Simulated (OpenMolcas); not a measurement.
## Multiconfigurational calculation for Cr⁴⁺

System: Cr⁴⁺, among 5 point charges of −0.98 e at 2.06 Å, trigonal bipyramid (D3h), axial distortion 1.17, whose field is part of the energies.
Method: state-averaged CASSCF, active space 2 electrons in the shell 3d, basis ANO-RCC-VDZP, DKH2 scalar Hamiltonian, spin-orbit coupling by RASSI with atomic mean-field integrals (OpenMolcas).

### The input
```
&GATEWAY
Coord
1

Cr 0.0 0.0 0.0
Basis=ANO-RCC-VDZP
Group=NoSym
NoMove
AngMom=0.0 0.0 0.0
AMFI
XField
5 Angstrom 0
2.060000 0.000000 0.000000 -0.980000
-1.030000 1.784012 0.000000 -0.980000
-1.030000 -1.784012 0.000000 -0.980000
0.000000 0.000000 2.410200 -0.980000
0.000000 0.000000 -2.410200 -0.980000
&SEWARD
&RASSCF
FileOrb=start.orb
Symmetry=1
Spin=3
nActEl=2 0 0
Inactive=9
Ras2=5
CIRoot=10 10 1
SDav=10
CIMx=300
Iter=120 100
PrWF=0.3
OrbListing=Nothing
MaxOrb=0
>>> COPY $Project.JobIph JOB001
&RASSCF
FileOrb=start.orb
Symmetry=1
Spin=1
nActEl=2 0 0
Inactive=9
Ras2=5
CIRoot=15 15 1
SDav=15
CIMx=300
Iter=120 100
PrWF=0.3
OrbListing=Nothing
MaxOrb=0
>>> COPY $Project.JobIph JOB002
&RASSI
NrOfJobIphs=2 10 15
1 2 3 4 5 6 7 8 9 10
1 2 3 4 5 6 7 8 9 10 11 12 13 14 15
IphNames
JOB001
JOB002
EJob
SpinOrbit
DIPRint=1.0
SOCoupling=1000.0
Subsets=2
Property=9
'ANGMOM' 1 'ANGMOM' 2 'ANGMOM' 3 'MLTPL  1' 1 'MLTPL  1' 2 'MLTPL  1' 3
'AMFI' 1 'AMFI' 2 'AMFI' 3
SOProperty=3
'ANGMOM' 1 'ANGMOM' 2 'ANGMOM' 3
```

The file start.orb holds starting orbitals from an earlier step. A driver script formed the levels outside the program, from RASSI's spin-orbit matrix and the active-space energies, averaged over the components of each term or state.

Launched with:
```bash
OMP_NUM_THREADS=1 MOLCAS_MEM=1689 MOLCAS_PROJECT=a pymolcas a.inp > a.log  # once for each step of the input, in one work folder
```

### The program's output (extracts)
```
--- SEWARD ---
Basis set label: CR.ANO-RCC...5S4P2D1F.

      Electronic valence basis set:
      ------------------
      Associated Effective Charge  24.000000 au
      Associated Actual Charge     24.000000 au
      Nuclear Model: Point charge

      Shell  nPrim  nBasis  Cartesian Spherical Contaminant
         s      21       5        X
         p      15       4        X
         d      10       2                 X
         f       6       1                 X
                  Relativistic Douglas-Kroll-Hess integrals:
                    - DKH order of Hamiltonian: 2
                    - DKH order of Properties : 0
                  Atomic mean-field integrals
--- RASSCF ---
Wave function specifications:
      -----------------------------

      Number of closed shell electrons          18
      Number of electrons in active shells       2
      Max number of holes in RAS1 space          0
      Max nr of electrons in RAS3 space          0
      Number of inactive orbitals                9
      Number of active orbitals                  5
      Number of secondary orbitals              20
      Spin quantum number                      1.0
      State symmetry                             1
Orbital specifications:
      -----------------------

      Symmetry species                           1
                                                 a
      Frozen orbitals                            0
      Inactive orbitals                          9
      Active orbitals                            5
      RAS1 orbitals                              0
      RAS2 orbitals                              5
      RAS3 orbitals                              0
      Secondary orbitals                        20
      Deleted orbitals                           0
      Number of basis functions                 34
      Number of CSFs                            10
      Number of root(s) required                10
      Iter CI   SX   CI       RASSCF       Energy    max ROT     max BLB   max BLB  Level Ln srch  Step   QN
          iter iter root      energy       change     param      element    value   shift minimum  type update
 Nr of preliminary CI iterations:   1
      Total energies have been shifted. Add                -1000.00 au
        1   1    7    0   -50.26215821    0.00E+00   2.89E-01*   8  21 1 -5.94E-01*  0.00   0.00    SX    NO
        2   1    7    0   -50.70249127   -4.40E-01* -3.10E-02    9  22 1  1.77E-01*  0.00   0.00    SX    NO
        3   1    7    0   -50.71361686   -1.11E-02*  2.41E-02    8  21 1 -2.98E-02*  0.00   0.00    SX    NO
        4   1    7    0   -50.71471726   -1.10E-03*  9.74E-03    9  22 1  1.49E-02*  0.00   0.00    SX    NO
        5   1    6    0   -50.71490606   -1.89E-04*  2.93E-03    8  21 1 -6.17E-03*  0.00   0.69    QN   YES
        6   1    5    0   -50.71495184   -4.58E-05*  2.61E-04    8  21 1 -1.14E-04*  0.00   1.02    QN   YES
        7   1    5    0   -50.71495188   -4.21E-08* -1.02E-04   10  18 1  4.61E-05   0.00   0.70    QN   YES
        8   1    3    0   -50.71495189   -1.13E-08* -4.80E-06    7  14 1  6.38E-06   0.00   1.00    QN   YES
        9   1    3    0   -50.71495189   -3.84E-11  -2.38E-06    8  10 1 -2.03E-06   0.00   1.12    QN   YES
      Convergence after  9 iterations
       10   1    3    0   -50.71495189   -8.64E-12  -2.38E-06   12  15 1 -2.99E-07   0.00   1.12    QN   YES
      Natural orbitals and occupation numbers for root  1
      sym 1:   0.173792   0.826208   0.000000   0.826208   0.173792
      Natural orbitals and occupation numbers for root  2
      sym 1:   0.297845   0.702155   0.702155   0.297845  -0.000000
      Natural orbitals and occupation numbers for root  3
      sym 1:   0.702154   0.297846   0.702154   0.297846  -0.000000
::    RASSCF root number  1 Total energy:  -1050.74389179
::    RASSCF root number  2 Total energy:  -1050.74185298
::    RASSCF root number  3 Total energy:  -1050.74185297
::    RASSCF root number  4 Total energy:  -1050.74152408
::    RASSCF root number  5 Total energy:  -1050.74152111
::    RASSCF root number  6 Total energy:  -1050.73856030
::    RASSCF root number  7 Total energy:  -1050.73856030
::    RASSCF root number  8 Total energy:  -1050.65488941
::    RASSCF root number  9 Total energy:  -1050.65488941
::    RASSCF root number 10 Total energy:  -1050.65197657
--- RASSCF ---
Wave function specifications:
      -----------------------------

      Number of closed shell electrons          18
      Number of electrons in active shells       2
      Max number of holes in RAS1 space          0
      Max nr of electrons in RAS3 space          0
      Number of inactive orbitals                9
      Number of active orbitals                  5
      Number of secondary orbitals              20
      Spin quantum number                      0.0
      State symmetry                             1
Orbital specifications:
      -----------------------

      Symmetry species                           1
                                                 a
      Frozen orbitals                            0
      Inactive orbitals                          9
      Active orbitals                            5
      RAS1 orbitals                              0
      RAS2 orbitals                              5
      RAS3 orbitals                              0
      Secondary orbitals                        20
      Deleted orbitals                           0
      Number of basis functions                 34
      Number of CSFs                            15
      Number of root(s) required                15
      Iter CI   SX   CI       RASSCF       Energy    max ROT     max BLB   max BLB  Level Ln srch  Step   QN
          iter iter root      energy       change     param      element    value   shift minimum  type update
 Nr of preliminary CI iterations:   1
      Total energies have been shifted. Add                -1000.00 au
        1   1    6    0   -50.62989709    0.00E+00  -1.69E-02   14  27 1 -8.66E-03*  0.00   0.00    SX    NO
        2   1    6    0   -50.63043185   -5.35E-04* -4.58E-03    8  20 1 -8.48E-03*  0.00   0.00    SX    NO
        3   1    5    0   -50.63048519   -5.33E-05* -2.03E-03    9  21 1  3.21E-03*  0.00   0.00    SX    NO
        4   1    5    0   -50.63049439   -9.19E-06*  8.52E-04    8  20 1 -1.36E-03*  0.00   0.00    SX    NO
        5   1    5    0   -50.63049603   -1.64E-06*  2.53E-04    9  21 1  5.72E-04*  0.00   0.70    QN   YES
        6   1    3    0   -50.63049639   -3.60E-07* -1.21E-05   14  17 1 -3.62E-06   0.00   1.00    QN   YES
        7   1    3    0   -50.63049639   -6.14E-11   3.62E-06   14  17 1  1.56E-06   0.00   0.70    QN   YES
      Convergence after  7 iterations
        8   1    3    0   -50.63049639   -1.27E-11   3.62E-06    8  14 1 -1.45E-07   0.00   0.70    QN   YES
      Natural orbitals and occupation numbers for root  1
      sym 1:   0.574534   0.574534   0.425466   0.425466   0.000000
      Natural orbitals and occupation numbers for root  2
      sym 1:   0.425466   0.425466  -0.000000   0.574534   0.574534
      Natural orbitals and occupation numbers for root  3
      sym 1:   0.000000   0.520468   0.479452   0.520468   0.479612
::    RASSCF root number  1 Total energy:  -1050.66894126
::    RASSCF root number  2 Total energy:  -1050.66894126
::    RASSCF root number  3 Total energy:  -1050.66881466
::    RASSCF root number  4 Total energy:  -1050.66881466
::    RASSCF root number  5 Total energy:  -1050.66660049
::    RASSCF root number  6 Total energy:  -1050.62927404
::    RASSCF root number  7 Total energy:  -1050.62927404
::    RASSCF root number  8 Total energy:  -1050.62920307
::    RASSCF root number  9 Total energy:  -1050.62920307
::    RASSCF root number 10 Total energy:  -1050.62905739
::    RASSCF root number 11 Total energy:  -1050.62866639
::    RASSCF root number 12 Total energy:  -1050.62865957
::    RASSCF root number 13 Total energy:  -1050.62464176
::    RASSCF root number 14 Total energy:  -1050.62464176
::    RASSCF root number 15 Total energy:  -1050.46271242
--- RASSI ---
SPIN-FREE ENERGIES:
  (Shifted by EMIN (a.u.) =      -1050.7438917887)

 SF State       Relative EMIN(au)   Rel lowest level(eV)    D:o, cm**(-1)      L_eff

     1             0.0000000000        0.0000000000              0.0000         3.0
     2             0.0020388136        0.0554789450            447.4679         3.0
     3             0.0020388143        0.0554789643            447.4680         3.0
     4             0.0023677096        0.0644286610            519.6522         3.0
     5             0.0023706803        0.0645094986            520.3042         3.0
     6             0.0053314902        0.1450772390           1170.1268         3.0
     7             0.0053314919        0.1450772861           1170.1272         3.0
    11             0.0749505260        2.0395077119          16449.7391         2.0
    12             0.0749505265        2.0395077258          16449.7392         2.0
    13             0.0750771237        2.0429526115          16477.5240         2.0
    14             0.0750771246        2.0429526349          16477.5242         2.0
    15             0.0772912954        2.1032032933          16963.4786         2.0
     8             0.0890023766        2.4218780452          19533.7638         1.0
     9             0.0890023780        2.4218780847          19533.7641         1.0
    10             0.0919152176        2.5011404889          20173.0585         1.0
    16             0.1146177445        3.1189077164          25155.6872         4.0
    17             0.1146177459        3.1189077535          25155.6875         4.0
    18             0.1146887203        3.1208390672          25171.2646         4.0
    19             0.1146887213        3.1208390932          25171.2648         4.0
    20             0.1148344032        3.1248032997          25203.2383         4.0
    21             0.1152253995        3.1354428504          25289.0521         4.0
    22             0.1152322156        3.1356283265          25290.5480         4.0
    23             0.1192500316        3.2449586696          26172.3567         4.0
    24             0.1192500316        3.2449586696          26172.3567         4.0
    25             0.2811793685        7.6512804006          61711.7382         0.0
     Dipole printing threshold changed to   1.00000000E+00

++ Dipole transition strengths (spin-free states):
   -----------------------------------------------
     for osc. strength at least  1.00000000E+00

  ( Max oscillator strength is only    6.8596666116724005E-009 )
--
Eigenvalues of complex Hamiltonian:
   -----------------------------------
  (Shifted by EMIN (a.u.) =      -1050.7438917887)

 SO State       Relative EMIN(au)   Rel lowest level(eV)    D:o, cm**(-1)     J-value

     1            -0.0021888343        0.0000000000              0.0000         2.1
     2            -0.0013517084        0.0227793563            183.7279         2.3
     3            -0.0013517080        0.0227793660            183.7280         2.3
     4            -0.0004055774        0.0485248925            391.3797         1.1
     5            -0.0004055768        0.0485249065            391.3798         1.1
     6             0.0012626977        0.0939209700            757.5237         3.0
     7             0.0019978569        0.1139256704            918.8725         1.4
     8             0.0020006206        0.1140008748            919.4791         1.4
     9             0.0020230535        0.1146113048            924.4025         3.0
    10             0.0020230535        0.1146113056            924.4025         3.0
    11             0.0020832445        0.1162491861            937.6129         2.5
    12             0.0020832449        0.1162491959            937.6130         2.5
    13             0.0033610821        0.1510209182           1218.0659         3.9
    14             0.0046709827        0.1866651304           1505.5558         1.6
    15             0.0046709827        0.1866651304           1505.5558         1.6
    16             0.0050502697        0.1969860544           1588.7997         3.5
    17             0.0050502701        0.1969860649           1588.7998         3.5
    18             0.0064187262        0.2342236513           1889.1412         3.4
    19             0.0064187277        0.2342236941           1889.1415         3.4
    20             0.0072302869        0.2563073449           2067.2582         2.8
    21             0.0072304952        0.2563130115           2067.3039         2.8
    22             0.0747293742        2.0930510806          16881.5955         1.8
    23             0.0747293747        2.0930510945          16881.5956         1.8
    24             0.0748250621        2.0956548800          16902.5965         1.0
    25             0.0748250629        2.0956549027          16902.5967         1.0
    26             0.0770082049        2.1550612233          17381.7410         2.0
    27             0.0879135203        2.4518099722          19775.1811         0.4
    28             0.0882277280        2.4603599989          19844.1417         1.0
    29             0.0888991056        2.4786291141          19991.4920         1.0
    30             0.0888991069        2.4786291503          19991.4923         1.0
    31             0.0901022743        2.5113690020          20255.5570         1.0
    32             0.0901022743        2.5113690014          20255.5570         1.0
    33             0.0923162163        2.5716134325          20741.4611         1.6
    34             0.0923162164        2.5716134357          20741.4612         1.6
    35             0.0925083088        2.5768405357          20783.6206         1.9
    36             0.1146390929        3.1790498495          25640.7662         3.9
    37             0.1146390942        3.1790498866          25640.7665         3.9
    38             0.1147124389        3.1810456977          25656.8638         3.5
    39             0.1147124399        3.1810457238          25656.8641         3.5
    40             0.1148557606        3.1849456782          25688.3193         4.0
    41             0.1152472219        3.1955978833          25774.2351         2.9
Weights of the five most important spin-orbit-free states for each spin-orbit state.

 SO State  Total energy (au)           Spin-free states, spin, and weights
 -------------------------------------------------------------------------------------------------------
    1        -0.002189       1 1.0  0.6124    2 1.0  0.1934    3 1.0  0.1934   15 0.0  0.0008   20 0.0  0.0000
    2        -0.001352       1 1.0  0.6467    2 1.0  0.3138    6 1.0  0.0194    7 1.0  0.0194   12 0.0  0.0006
    3        -0.001352       1 1.0  0.6467    3 1.0  0.3138    6 1.0  0.0194    7 1.0  0.0194   11 0.0  0.0006
    4        -0.000406       4 1.0  0.4506    5 1.0  0.4501    6 1.0  0.0750    2 1.0  0.0117    3 1.0  0.0117
    5        -0.000406       4 1.0  0.4506    5 1.0  0.4501    7 1.0  0.0750    3 1.0  0.0117    2 1.0  0.0117
    6         0.001263       2 1.0  0.5000    3 1.0  0.5000    8 1.0  0.0000    9 1.0  0.0000    5 1.0  0.0000
    7         0.001998       4 1.0  0.9303    6 1.0  0.0348    7 1.0  0.0348   21 0.0  0.0000    3 1.0  0.0000
    8         0.002001       5 1.0  0.9303    6 1.0  0.0349    7 1.0  0.0349   22 0.0  0.0000    2 1.0  0.0000
    9         0.002023       3 1.0  0.3433    1 1.0  0.3065    7 1.0  0.1749    6 1.0  0.1749   11 0.0  0.0003
   10         0.002023       2 1.0  0.3433    1 1.0  0.3065    7 1.0  0.1749    6 1.0  0.1749   12 0.0  0.0003
   11         0.002083       2 1.0  0.3989    3 1.0  0.3989    7 1.0  0.1387    4 1.0  0.0317    5 1.0  0.0316
   12         0.002083       3 1.0  0.3989    2 1.0  0.3989    6 1.0  0.1387    4 1.0  0.0317    5 1.0  0.0316
```

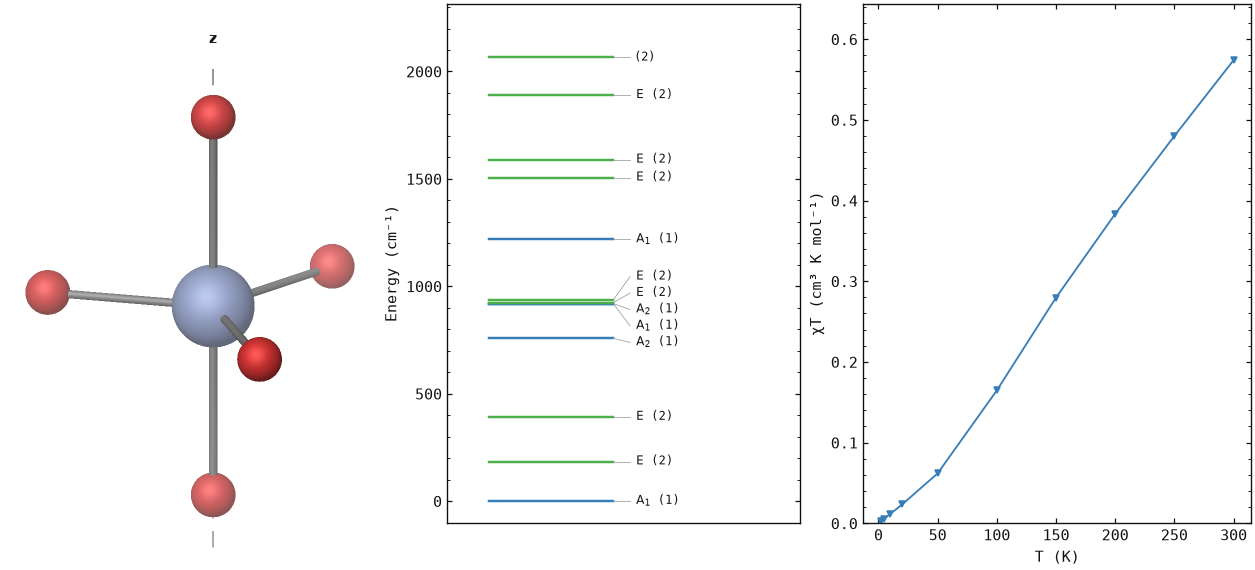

Cr⁴⁺ (3d²) among 5 point charges of −0.98 e at 2.06 Å, arranged as: trigonal bipyramid (D3h), axial distortion 1.17, with its levels and susceptibility. Labels give the representation in O, Td, D4 or D3 as the site allows (double group for half-integer spin) where it could be assigned and, in brackets, the degeneracy; spin-free states, where drawn, share the zero of the spin-orbit levels. Powder susceptibility by Van Vleck's formula. The ground level is A₁, non-degenerate, 100 % from states of spin multiplicity 3. The next level lies at 184 cm⁻¹ (E). χT is close to 0 cm³ K mol⁻¹ at 2 K and 0.574 at 300 K, an effective moment of 2.14 μB.

### Summary

| quantity | value |
| --- | --- |
| outcome | converged |
| energy of the lowest spin-free term | −1050.74389 hartree |
| energy of the lowest spin-orbit level | −1050.74608 hartree |
| largest spread among components of a term | 0.0 cm⁻¹ |
| hardware | 1 thread of Arm Neoverse V1, 24 GiB of memory available, shared host |
| wall time | 5.2 s |

### Notes

Without dynamic correlation the splittings between terms come out too large, often by 20 to 50 %. Limits: point charges lack covalency, field too small at true ligand charges.
